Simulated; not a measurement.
# Run report: AlHO₂F (charge −1), single-point calculation

The run: single-point calculation of AlHO₂F, charge −1. Method and program: RKS PBE0-D4/def2-TZVPPD.

The geometry comes from this level: PBE0-D4/def2-TZVPD.

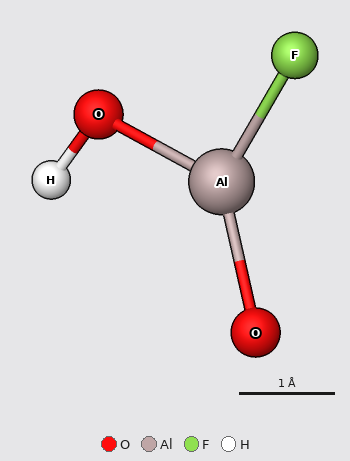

**Figure 1.** The structure (ball-and-stick view, seen at an oblique angle). Sticks mark near contacts. Bond lengths as drawn: Al–F 1.69 Å, Al–O 1.63 to 1.75 Å and H–O 0.96 Å.

The input:
```yaml
crystal:
  periodic: [false, false, false]
  atoms:
    - {symbol: O, position_ang: [-1.629506, -0.400432, 1.013300]}
    - {symbol: Al, position_ang: [-0.246759, -0.035125, 0.003057]}
    - {symbol: O, position_ang: [1.296994, 0.181468, 0.489046]}
    - {symbol: F, position_ang: [-0.887763, 0.036346, -1.560805]}
    - {symbol: H, position_ang: [-1.358286, -0.460972, 1.930710]}
basis:
  gaussian: {orbitals: "def2-TZVPPD.json"}
total_charge: -1
hamiltonian: {xc: pbe0, dispersion: d4}
output: {orbitals: {seedname: orbitals}}
```

Launched with:
```bash
dft run in.yaml --threads 2 --pin off --events-out ev --progress --plain --max-ram 4352MiB
```

The program's output:
```
Functional definition: PBE0
  name "PBE0"
  cite "Adamo & Barone, J. Chem. Phys. 110, 6158 (1999) doi:10.1063/1.478522"
  cite "Perdew, Burke & Ernzerhof, Phys. Rev. Lett. 77, 3865 (1996) doi:10.1103/PhysRevLett.77.3865"
  parent pbe
  parameter a = 0.25
  parameter kappa = 0.804
  parameter beta = 0.06672455060314922
  exchange = (1 - a)*pbe_x(kappa = kappa, mu = beta*pi^2/3) + a*exact_x
  correlation = pbe_c(beta = beta)
935 factors; their error is unknown
mean field evaluation 1: about -13417.4105 eV, gradient 5.4e1 eV
mean field evaluation 2: about -13329.3660 eV, gradient 1.7e2 eV
mean field evaluation 4: about -13422.6432 eV, gradient 1.5e1 eV
mean field evaluation 8: about -13422.9714 eV, gradient 1.0e-1 eV
mean field evaluation 16: about -13423.0113 eV, gradient 8.1e-5 eV
mean field -13423.01134892 eV, -493.2865686288 hartree, gradient 8.1e-5 eV, S^2 0.000000; 0 other end points of the search recorded, 0 dependent functions left out
reference -13423.01138504 eV, -493.2865699563 hartree; 20, 20 occupied and 165, 165 virtual orbitals, 935 factors
Total energy: -13423.08427201 eV, -493.2892485030 hartree
```

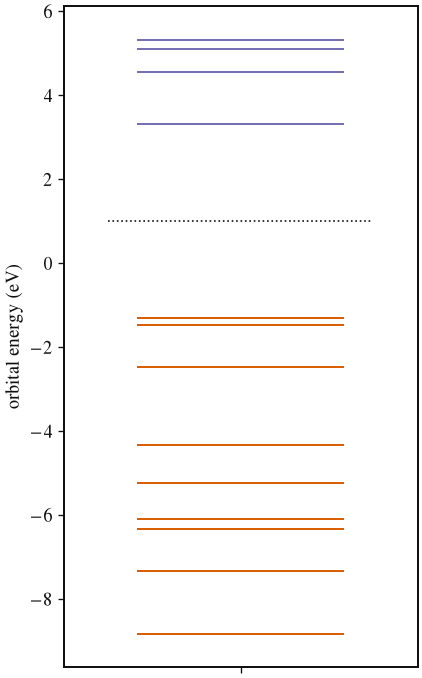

**Figure 2.** Orbital energies near the frontier; the dotted line parts filled from empty levels, and levels within 0.02 eV of each other stand side by side. Highest filled −1.31 eV, lowest empty 3.31 eV, 4.62 eV apart.

Results in brief:

```tsv
quantity	value
outcome	converged
total energy	−13423.0843 eV
mean-field energy	−13423.0114 eV
dispersion energy	−0.0729 eV
SCF solution under orbital rotations	stable
HOMO	−1.31 eV
LUMO	3.31 eV
hardware	2 threads of Arm Neoverse V1, 23 GiB of memory available, shared host
wall time	3.7 s (CPU time 6 s)
peak memory	0.37 GiB
```
